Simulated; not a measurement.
# Foreign atoms in La₂O₃: formation energies and levels

Foreign atoms in La₂O₃ (P3̄m1): Ge on a La site (Ge_La); Si on a La site (Si_La); Na on a La site (Na_La); B on a La site (B_La); Sn on a La site (Sn_La); Sc on a La site (Sc_La). All were run with PBEsol. Each line is the lowest formation energy of one defect, its slope the charge, its dots the transition levels. Chemical potentials are those of the pure elements.

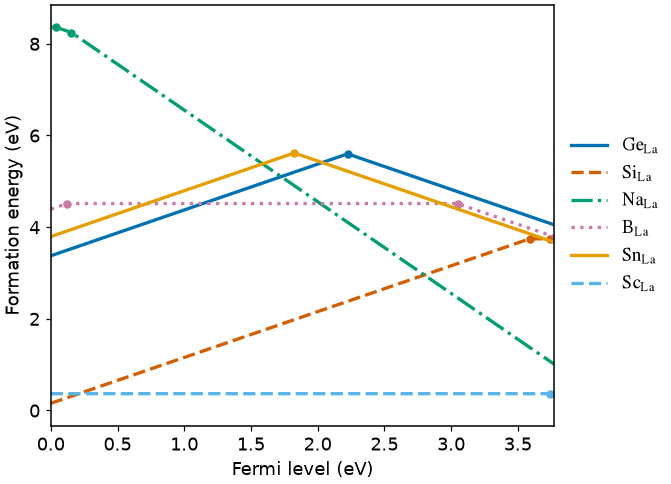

Na_La is an acceptor with its level in the gap, 0.04 eV above the valence edge. Ge_La and Sn_La can act either way, depending on the Fermi level.

```
defect  charge states  transition levels above the valence edge (eV)
 Ge_La       +1 to −1                                  +1/−1 at 2.22
 Si_La       +1 to −1                  +1/0 at 3.59 and 0/−1 at 3.74
 Na_La        0 to −2                 0/−1 at 0.04 and −1/−2 at 0.15
  B_La       +1 to −1                  +1/0 at 0.12 and 0/−1 at 3.05
 Sn_La       +1 to −1                                  +1/−1 at 1.82
 Sc_La        0 to −1                                   0/−1 at 3.74
```

Charged states carry finite-size corrections of up to 0.72 eV. Levels within about 0.2 eV of a band edge can't be told from shallow ones in a cell of 90 atoms. The gap of 3.77 eV is that of PBEsol, which is as a rule too small; with a hybrid functional levels can move by an eV or more too. Compounds of the foreign elements can set lower chemical potentials, which raises each defect's energy by an amount of its own and leaves its levels alone; so compare slopes and levels rather than heights.

Unless a measurement is named, the values are calculated.

Wall times in the study that this comes from, which may hold more runs than are used here, on shared hosts:

| run | level | formula | atoms | charge | k-mesh | cutoff | hardware | runs | wall time |
| --- | --- | --- | --- | --- | --- | --- | --- | --- | --- |
| relaxation of atoms | PBEsol | various | various | -2 to +1 | 1×1×1 | 420 eV | 4 threads of Arm Neoverse V2 | 11 | 44 s to 8.6 min each |
| relaxation of atoms | PBEsol, spin-polarised | various | 90 | -1 to 0 | 1×1×1 | 420 eV | 4 threads of Arm Neoverse V2 | 5 | 11 to 24 min each |
| SCF and bands | PBEsol | La2O3 | 5 | 0 | 8×8×5 | 420 eV | 4 threads of Arm Neoverse V2 | 8 | 3.9 to 4.5 s each |
| SCF, from a saved state | PBEsol | various | 90 | -2 to +1 | 2×2×2 | 420 eV | 4 threads of Arm Neoverse V2 | 10 | 4.2 to 6.6 min each |
| SCF, from a saved state | PBEsol, spin-polarised | La35GeO54; La35SnO54 | 90 | 0 | 2×2×2 | 420 eV | 4 threads of Arm Neoverse V2 | 4 | 13 to 14 min each |
| SCF and fields at the nuclei, from a saved state | PBEsol, spin-polarised | various | 90 | -1 to 0 | 2×2×2 | 420 eV | 4 threads of Arm Neoverse V2 | 5 | 9.4 to 19 min each |
| SCF | PBEsol | La2O3 | 90 | 0 | 2×2×2 | 420 eV | 4 threads of Arm Neoverse V2 | 4 | 1.7 to 1.9 min each |
| place-levels (post-processing) | PBEsol | various | 90 | 0 | – | – | 4 threads of Arm Neoverse V2 | 4 | 0.24 to 0.44 s each |
| relaxation of atoms | PBEsol | La35SiO54; La2O3; La35BO54 | 90 | -1 to +1 | 1×1×1 | 420 eV | 4 threads of Arm Neoverse V1 | 5 | 55 s to 12 min each |
| relaxation of atoms | PBEsol, spin-polarised | La35SiO54; La35BO54 | 90 | -1 to +1 | 1×1×1 | 420 eV | 4 threads of Arm Neoverse V1 | 3 | 29 to 43 min each |
| SCF and bands | PBEsol | La2O3 | 5 | 0 | 8×8×5 | 420 eV | 4 threads of Arm Neoverse V1 | 4 | 4.8 to 5.1 s each |
| SCF, from a saved state | PBEsol | La35SiO54; La35BO54 | 90 | -1 to +1 | 2×2×2 | 420 eV | 4 threads of Arm Neoverse V1 | 5 | 6 to 7.2 min each |
| SCF, from a saved state | PBEsol, spin-polarised | La35SiO54 | 90 | 0 | 2×2×2 | 420 eV | 4 threads of Arm Neoverse V1 | 2 | 15 to 20 min each |
| SCF and fields at the nuclei, from a saved state | PBEsol, spin-polarised | La35SiO54; La35BO54 | 90 | -1 to +1 | 2×2×2 | 420 eV | 4 threads of Arm Neoverse V1 | 3 | 12 to 17 min each |
| SCF | PBEsol | La2O3 | 90 | 0 | 2×2×2 | 420 eV | 4 threads of Arm Neoverse V1 | 2 | 2.2 min each |
| place-levels (post-processing) | PBEsol | La35SiO54; La35BO54 | 90 | 0 | – | – | 4 threads of Arm Neoverse V1 | 2 | 0.45 to 0.47 s each |

Each time is that of one step. Some steps read the files of earlier runs, which need not all be listed here.
